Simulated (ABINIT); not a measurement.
**Run report: SiC, dielectric calculation (part 1 of 3)**

- system: SiC (F-43m, 2 atoms in the cell)
- method: Kohn-Sham DFT of a periodic cell, PBE, JTH PAW PBE v2.0, no spin polarisation (ABINIT 10.8.3)

The structure derives from an entry of the Crystallography Open Database.

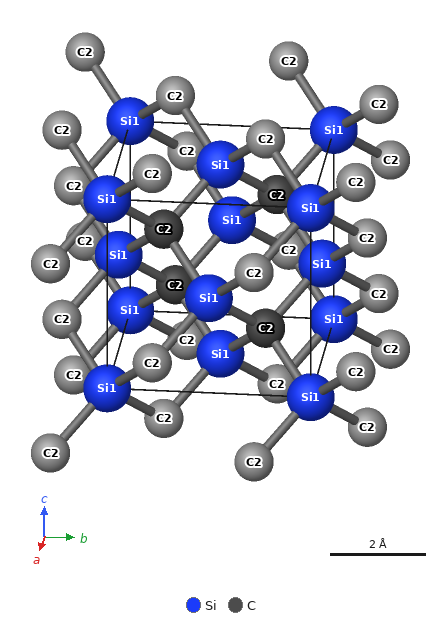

*The input geometry (ball-and-stick view of the cell 4 times as large as that of the calculation, set on its symmetry axes, seen at an oblique angle; neighbours outside the cell are drawn fainter; atoms are numbered from 1 in the order of the input).*

Near neighbours in the crystal (not all of them lie inside the picture): Si has 4 C at 1.89 Å; C has 4 Si at 1.89 Å.

## The input
```
ndtset 3

pp_dirpath "./"
pseudos "Si.GGA_PBE-JTH.xml, C.GGA_PBE-JTH.xml"

acell 3*1.0
rprim
     0.0000000000     4.1177132256     4.1177132256
     4.1177132256     0.0000000000     4.1177132256
     4.1177132256     4.1177132256     0.0000000000
ntypat 2
znucl 14 6
natom 2
typat 1 2
xred
            0.0            0.0            0.0
            3/4            3/4            3/4

ecut 14.0
pawecutdg 28.0

ngkpt 6 6 6
nshiftk 4
shiftk
     0.5000000000     0.5000000000     0.5000000000
     0.5000000000     0.0000000000     0.0000000000
     0.0000000000     0.5000000000     0.0000000000
     0.0000000000     0.0000000000     0.5000000000

ixc 11

nband 4
occopt 1

nstep 80
diemac 6.0

prteig 0
prtebands 0
prtwf 0
prtden 0
prtpot 0

kptopt1 1
tolvrs1 1.0e-11
prtwf1 1
tolwfr1 1.0e-15

iscf2 -3
rfelfd2 2
rfdir2 1 1 1
getwfk2 1
kptopt2 2
nqpt2 1
qpt2 0.0 0.0 0.0
tolwfr2 1.0e-18
prtwf2 1

rfelfd3 3
rfdir3 1 1 1
getwfk3 1
getddk3 2
kptopt3 2
nqpt3 1
qpt3 0.0 0.0 0.0
tolvrs3 1.0e-8
```

## File mrgddb.in
```
merged_DDB
SiC
2
runo_DS1_DDB
runo_DS3_DDB
```

## File anaddb.abi
```
ddb_filepath "merged_DDB"
output_file "anaddb.abo"
outdata_prefix "ana"
asr 1
chneut 1
dipdip 1
dieflag 2
enunit 0
```

Run on 1 thread of Intel Xeon @ 2.70GHz, 189 GiB of memory available, shared host.

Command:
```bash
abinit run.abi > log 2>&1
mrgddb < mrgddb.in > mrgddb.log 2>&1
anaddb anaddb.abi > anaddb.log 2>&1
```

## What the program printed
```
.Version 10.8.3 of ABINIT
 DATASET    1 : space group F-4 3 m (#216); Bravais cF (face-center cubic)
================================================================================
 Values of the parameters that define the memory need for DATASET  1.
     intxc =       0    ionmov =       0      iscf =      17    lmnmax =       8
     lnmax =       4     mgfft =      20  mpssoang =       2    mqgrid =    3001
     natom =       2  nloc_mem =       2    nspden =       1   nspinor =       1
    nsppol =       1      nsym =      24    n1xccc =       1    ntypat =       2
    occopt =       1   xclevel =       2
       mpw =         356          nfft =        8000          nkpt =          28
 PAW method is used; the additional fine FFT grid is defined by:
   mgfftf=        30    nfftf =     27000
================================================================================
================================================================================

 DATASET    2 : space group F-4 3 m (#216); Bravais cF (face-center cubic)
================================================================================
 Values of the parameters that define the memory need for DATASET  2 (RF).
     intxc =       0      iscf =      -3    lmnmax =       8     lnmax =       4
     mgfft =      20  mpssoang =       2    mqgrid =    3001     natom =       2
  nloc_mem =       2    nspden =       1   nspinor =       1    nsppol =       1
      nsym =      24    n1xccc =       1    ntypat =       2    occopt =       1
   xclevel =       2
      nfft =        8000          nkpt =         432
================================================================================
================================================================================

 DATASET    3 : space group F-4 3 m (#216); Bravais cF (face-center cubic)
================================================================================
 Values of the parameters that define the memory need for DATASET  3 (RF).
     intxc =       0      iscf =       7    lmnmax =       8     lnmax =       4
     mgfft =      20  mpssoang =       2    mqgrid =    3001     natom =       2
  nloc_mem =       2    nspden =       1   nspinor =       1    nsppol =       1
      nsym =      24    n1xccc =       1    ntypat =       2    occopt =       1
   xclevel =       2
      nfft =        8000          nkpt =         432
================================================================================
================================================================================

--------------------------------------------------------------------------------
------------- Echo of variables that govern the present computation ------------
--------------------------------------------------------------------------------
 -outvars: echo values of preprocessed input variables --------
            acell      1.0000000000E+00  1.0000000000E+00  1.0000000000E+00 Bohr
              amu      2.80855000E+01  1.20110000E+01
           diemac      6.00000000E+00
             ecut      1.40000000E+01 Hartree
           getddk1          0
           getddk2          0
           getddk3          2
           getwfk1          0
           getwfk2          1
           getwfk3          1
             iscf1         17
             iscf2         -3
             iscf3          7
              ixc          11
           jdtset        1    2    3
                       outvar_i_n : Printing only first  50 k-points.
           kptopt1          1
           kptopt2          2
           kptopt3          2
         kptrlatt        6   -6    6     -6    6    6     -6   -6    6
          kptrlen      4.94125587E+01
            natom           2
            nband1          4
            nband2          4
            nband3          4
           ndtset           3
            ngfft          20      20      20
          ngfftdg          30      30      30
             nkpt1         28
             nkpt2        432
             nkpt3        432
             nqpt1          0
             nqpt2          1
             nqpt3          1
            nstep          80
             nsym          24
           ntypat           2
        optdriver1          0
        optdriver2          1
        optdriver3          1
        pawecutdg      2.80000000E+01 Hartree
         pawxcdev           0
           prtden           0
        prtebands           0
           prteig           0
            prtwf1          1
            prtwf2          1
            prtwf3          0
           rfelfd1          0
           rfelfd2          2
           rfelfd3          3
            rprim      0.0000000000E+00  4.1177132256E+00  4.1177132256E+00
                       4.1177132256E+00  0.0000000000E+00  4.1177132256E+00
                       4.1177132256E+00  4.1177132256E+00  0.0000000000E+00
           shiftk      5.00000000E-01  5.00000000E-01  5.00000000E-01
          spgroup         216
           tolvrs1     1.00000000E-11
           tolvrs2     0.00000000E+00
           tolvrs3     1.00000000E-08
           tolwfr1     1.00000000E-15
           tolwfr2     1.00000000E-18
           tolwfr3     0.00000000E+00
            typat      1  2
           useylm           1
                       outvars : Printing only first  50 k-points.
           xangst      0.0000000000E+00  0.0000000000E+00  0.0000000000E+00
                       3.2684999978E+00  3.2684999978E+00  3.2684999978E+00
            xcart      0.0000000000E+00  0.0000000000E+00  0.0000000000E+00
                       6.1765698384E+00  6.1765698384E+00  6.1765698384E+00
             xred      0.0000000000E+00  0.0000000000E+00  0.0000000000E+00
                       7.5000000000E-01  7.5000000000E-01  7.5000000000E-01
            znucl       14.00000    6.00000

================================================================================

 chkinp: Checking input parameters for consistency, jdtset=   1.

 chkinp: Checking input parameters for consistency, jdtset=   2.

 chkinp: Checking input parameters for consistency, jdtset=   3.

================================================================================
== DATASET  1 ==================================================================

--- !DatasetInfo
iteration_state: {dtset: 1, }
dimensions: {natom: 2, nkpt: 28, mband: 4, nsppol: 1, nspinor: 1, nspden: 1, mpw: 356, }
cutoff_energies: {ecut:  14.0, pawecutdg:  28.0, }
electrons: {nelect:   8.00000000E+00, charge:   0.00000000E+00, occopt:   1.00000000E+00, tsmear:   1.00000000E-02, }
meta: {optdriver: 0, ionmov: 0, optcell: 0, iscf: 17, paral_kgb: 0, }
...

 Exchange-correlation functional for the present dataset will be:
  GGA: Perdew-Burke-Ernzerhof functional - ixc=11
  J.P.Perdew, K.Burke, M.Ernzerhof, PRL 77, 3865 (1996)

 Real(R)+Recip(G) space primitive vectors, cartesian coordinates (Bohr,Bohr^-1):
 R(1)=  0.0000000  4.1177132  4.1177132  G(1)= -0.1214266  0.1214266  0.1214266
 R(2)=  4.1177132  0.0000000  4.1177132  G(2)=  0.1214266 -0.1214266  0.1214266
 R(3)=  4.1177132  4.1177132  0.0000000  G(3)=  0.1214266  0.1214266 -0.1214266
 Unit cell volume ucvol=  1.3963629E+02 bohr^3
 Angles (23,13,12)=  6.00000000E+01  6.00000000E+01  6.00000000E+01 degrees

 Coarse grid specifications (used for wave-functions):

 getcut: wavevector=  0.0000  0.0000  0.0000  ngfft=  20  20  20
         ecut(hartree)=     14.000   => boxcut(ratio)=   2.03906

 Fine grid specifications (used for densities):

 getcut: wavevector=  0.0000  0.0000  0.0000  ngfft=  30  30  30
         ecut(hartree)=     28.000   => boxcut(ratio)=   2.16515

--- Pseudopotential description ------------------------------------------------
- pspini: atom type   1  psp file is ./Si.GGA_PBE-JTH.xml
 Pseudopotential format is: paw10
 basis_size (lnmax)=  4 (lmn_size=  8), orbitals=   0   0   1   1
 Spheres core radius: rc_sph= 1.90944987
 Shapefunction is BESSEL type: shapef(r,l)=aa(1,l)*jl(q(1,l)*r)+aa(2,l)*jl(q(2,l)*r)
 Radius for shape functions =  1.60149249
 Compensation charge density is not taken into account in XC energy/potential

- pspini: atom type   2  psp file is ./C.GGA_PBE-JTH.xml
 Pseudopotential format is: paw10
 basis_size (lnmax)=  4 (lmn_size=  8), orbitals=   0   0   1   1
 Spheres core radius: rc_sph= 1.50736703
 Shapefunction is SIN type: shapef(r)=[sin(pi*r/rshp)/(pi*r/rshp)]**2
 Radius for shape functions =  1.30052589
 Compensation charge density is not taken into account in XC energy/potential

   7.28524040E+01                                ecore*ucvol(ha*bohr**3)
--------------------------------------------------------------------------------

================================================================================

--- !BeginCycle
iteration_state: {dtset: 1, }
solver: {iscf: 17, nstep: 80, nline: 4, wfoptalg: 10, }
tolerances: {tolwfr: 1.00E-15, tolvrs: 1.00E-11, }
...

     iter   Etot(hartree)      deltaE(h)  residm     nres2
 ETOT  1  -9.7866920182394    -9.787E+00 9.183E-02 1.410E+01
 ETOT  2  -9.7522548676188     3.444E-02 1.022E-03 1.995E+00
 ETOT  3  -9.7478001234322     4.455E-03 1.119E-04 2.498E-01
 ETOT  4  -9.7478063418396    -6.218E-06 2.511E-05 2.940E-03
 ETOT  5  -9.7478142842902    -7.942E-06 3.854E-06 3.026E-04
 ETOT  6  -9.7478189268846    -4.643E-06 7.421E-07 6.709E-05
 ETOT  7  -9.7478195026231    -5.757E-07 1.774E-07 2.030E-06
 ETOT  8  -9.7478196341348    -1.315E-07 4.023E-08 2.453E-07
 ETOT  9  -9.7478196669374    -3.280E-08 9.323E-09 3.778E-07
 ETOT 10  -9.7478196730409    -6.103E-09 2.692E-09 5.563E-08
 ETOT 11  -9.7478196748639    -1.823E-09 8.771E-10 2.283E-09
 ETOT 12  -9.7478196753313    -4.674E-10 2.150E-10 2.740E-09
 ETOT 13  -9.7478196754702    -1.388E-10 6.305E-11 7.414E-09
 ETOT 14  -9.7478196754923    -2.213E-11 1.659E-11 7.561E-09
 ETOT 15  -9.7478196754675     2.480E-11 5.030E-12 7.521E-10
 ETOT 16  -9.7478196754713    -3.833E-12 1.164E-12 1.028E-09
 ETOT 17  -9.7478196754693     2.032E-12 3.819E-13 2.222E-10
 ETOT 18  -9.7478196754693     5.329E-15 1.335E-13 2.502E-11
 ETOT 19  -9.7478196754696    -2.860E-13 3.480E-14 1.255E-13
 ETOT 20  -9.7478196754699    -2.611E-13 1.063E-14 2.504E-13
 ETOT 21  -9.7478196754699    -6.573E-14 2.900E-15 1.433E-13
 ETOT 22  -9.7478196754699    -3.020E-14 9.982E-16 8.235E-14

 At SCF step   22  max residual=  9.98E-16 < tolwfr=  1.00E-15 AND nres2   =  8.23E-14 < tolvrs=  1.00E-11 =>converged.

 Cartesian components of stress tensor (hartree/bohr^3)
  sigma(1 1)= -6.23773442E-05  sigma(3 2)=  0.00000000E+00
  sigma(2 2)= -6.23773442E-05  sigma(3 1)=  0.00000000E+00
  sigma(3 3)= -6.23773442E-05  sigma(2 1)=  0.00000000E+00

--- !ResultsGS
iteration_state: {dtset: 1, }
comment   : Summary of ground state results
lattice_vectors:
- [  0.0000000,   4.1177132,   4.1177132, ]
- [  4.1177132,   0.0000000,   4.1177132, ]
- [  4.1177132,   4.1177132,   0.0000000, ]
lattice_lengths: [   5.82333,    5.82333,    5.82333, ]
lattice_angles: [ 60.000,  60.000,  60.000, ] # degrees, (23, 13, 12)
lattice_volume:   1.3963629E+02
convergence: {deltae: -3.020E-14, res2:  8.235E-14, residm:  9.982E-16, diffor: null, }
etotal    :  -9.74781968E+00
entropy   :   0.00000000E+00
fermie    :   2.81406023E-01
cartesian_stress_tensor: # hartree/bohr^3
- [ -6.23773442E-05,   0.00000000E+00,   0.00000000E+00, ]
- [  0.00000000E+00,  -6.23773442E-05,   0.00000000E+00, ]
- [  0.00000000E+00,   0.00000000E+00,  -6.23773442E-05, ]
pressure_GPa:   1.8352E+00
xred      :
- [  0.0000E+00,   0.0000E+00,   0.0000E+00, Si]
- [  7.5000E-01,   7.5000E-01,   7.5000E-01,  C]
cartesian_forces: # hartree/bohr
- [ -7.66309708E-31,   2.55436569E-31,   2.55436569E-31, ]
- [  7.66309708E-31,  -2.55436569E-31,  -2.55436569E-31, ]
force_length_stats: {min:   8.47187259E-31, max:   8.47187259E-31, mean:   8.47187259E-31, }
...

 Integrated electronic density in atomic spheres:
 ------------------------------------------------
 Atom  Sphere_radius  Integrated_density
    1        1.90945          1.61653800
    2        1.50737          2.54418743

================================================================================

 ----iterations are completed or convergence reached----

 Mean square residual over all n,k,spin=   54.235E-17; max=  99.820E-17
 reduced coordinates (array xred) for    2 atoms
       0.000000000000      0.000000000000      0.000000000000
       0.750000000000      0.750000000000      0.750000000000
 rms dE/dt=  2.9750E-30; max dE/dt=  4.2073E-30; dE/dt below (all hartree)
    1      -0.000000000000      0.000000000000      0.000000000000
    2       0.000000000000      0.000000000000      0.000000000000

 cartesian coordinates (angstrom) at end:
    1      0.00000000000000     0.00000000000000     0.00000000000000
    2      3.26849999781472     3.26849999781472     3.26849999781472

 cartesian forces (hartree/bohr) at end:
    1     -0.00000000000000     0.00000000000000     0.00000000000000
    2      0.00000000000000    -0.00000000000000    -0.00000000000000
 frms,max,avg= 4.8912379E-31 7.6630971E-31   0.000E+00  0.000E+00  0.000E+00 h/b

 cartesian forces (eV/Angstrom) at end:
    1     -0.00000000000000     0.00000000000000     0.00000000000000
    2      0.00000000000000    -0.00000000000000    -0.00000000000000
 frms,max,avg= 2.5151757E-29 3.9405230E-29   0.000E+00  0.000E+00  0.000E+00 e/A
 length scales=  1.000000000000  1.000000000000  1.000000000000 bohr
              =  0.529177210544  0.529177210544  0.529177210544 angstroms
 Fermi (or HOMO) energy (hartree) =   0.28141   Average Vxc (hartree)=  -0.42070
 Eigenvalues (hartree) for nkpt=  28  k points:
 kpt#   1, nband=  4, wtk=  0.02778, kpt= -0.0833 -0.1667  0.0000 (reduced coord)
  -0.26407    0.21749    0.25971    0.26895
 prteigrs : prtvol=0 or 1, do not print more k-points.

--- !EnergyTerms
iteration_state     : {dtset: 1, }
comment             : Components of total free energy in Hartree
kinetic             :  5.07799485883724E+00
hartree             :  1.17202052027401E+00
xc                  : -4.62197381963394E+00
Ewald energy        : -1.04656108845111E+01
psp_core            :  5.21729747847926E-01
local_psp           : -4.01996017625255E+00
PAW spherical_terms :  2.58798001569823E+00
total_energy        : -9.74781973774015E+00
total_energy_eV     : -2.65251687939845E+02
...

--- !EnergyTermsDC
iteration_state     : {dtset: 1, }
comment             : '"Double-counting" decomposition of free energy'
band_energy         :  5.39702041386714E-01
Ewald energy        : -1.04656108845111E+01
psp_core            :  5.21729747847926E-01
xc_dc               : -1.75418821324543E+00
PAW spherical_terms :  1.41054763305192E+00
total_energy_dc     : -9.74781967546995E+00
total_energy_dc_eV  : -2.65251686245386E+02
...

--- !EnergyTermsWithPAWCore
iteration_state     : {dtset: 1, }
comment             : 'Components of total free energy, including PAW core contributions'
Total energy        : -3.28153898493094E+02
Total energy DC     : -3.28153898430824E+02
Total energy (eV)   : -8.92952248002002E+03
Total energy DC (eV): -8.92952247832556E+03
...

 Cartesian components of stress tensor (hartree/bohr^3)
  sigma(1 1)= -6.23773442E-05  sigma(3 2)=  0.00000000E+00
  sigma(2 2)= -6.23773442E-05  sigma(3 1)=  0.00000000E+00
  sigma(3 3)= -6.23773442E-05  sigma(2 1)=  0.00000000E+00

-Cartesian components of stress tensor (GPa)         [Pressure=  1.8352E+00 GPa]
- sigma(1 1)= -1.83520483E+00  sigma(3 2)=  0.00000000E+00
- sigma(2 2)= -1.83520483E+00  sigma(3 1)=  0.00000000E+00
- sigma(3 3)= -1.83520483E+00  sigma(2 1)=  0.00000000E+00

================================================================================
== DATASET  2 ==================================================================

--- !DatasetInfo
iteration_state: {dtset: 2, }
dimensions: {natom: 2, nkpt: 432, mband: 4, nsppol: 1, nspinor: 1, nspden: 1, mpw: 356, }
cutoff_energies: {ecut:  14.0, pawecutdg:  28.0, }
electrons: {nelect:   8.00000000E+00, charge:   0.00000000E+00, occopt:   1.00000000E+00, tsmear:   1.00000000E-02, }
meta: {optdriver: 1, rfelfd: 2, }
...

 mkfilename : getwfk/=0, take file _WFK from output of DATASET   1.

 Exchange-correlation functional for the present dataset will be:
  GGA: Perdew-Burke-Ernzerhof functional - ixc=11
  J.P.Perdew, K.Burke, M.Ernzerhof, PRL 77, 3865 (1996)
```

Timing: the ABINIT run behind this (2 atoms in its input) needed 2.6 min (wall time) on one thread of Intel Xeon at 2.7 GHz. The machine was shared with other jobs.
